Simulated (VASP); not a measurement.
# The band structure of P

P (space group R3̄m, No. 166); a = 3.541 Å and c = 9.633 Å. The plot shows bands calculated in VASP with the LDA functional (13 × 13 × 13 k-points). Zero is the Fermi level.

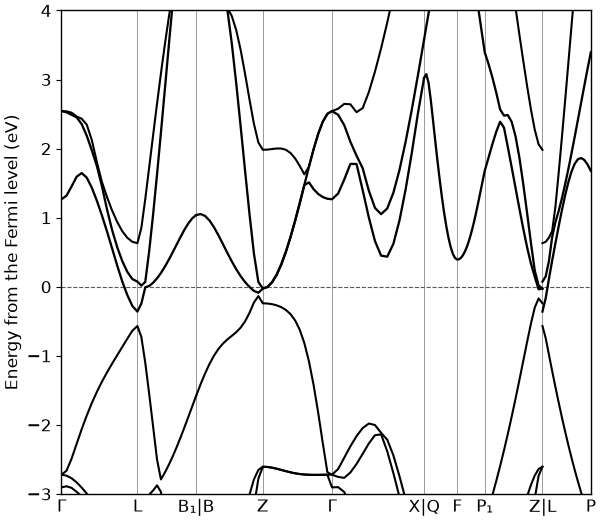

There is no gap: two bands pass through the Fermi level on the path. The lowest of them runs from −0.36 eV at L to 3.08 eV between Q and F (about 7 % of the way from Q). Another, higher up, runs from −0.03 eV at Z to 5.54 eV at F. Whether P takes this structure at room conditions isn't tested here.

The underlying crystal structure is not the ambient form of P, or its cell was measured under non-ambient conditions.

Run time: 30 s on 2 MPI ranks of Intel Xeon Platinum 8559C (Emerald Rapids), shared host (VASP, SCF and bands, LDA, P, 2 atoms, k-mesh 13×13×13, cutoff 400 eV).
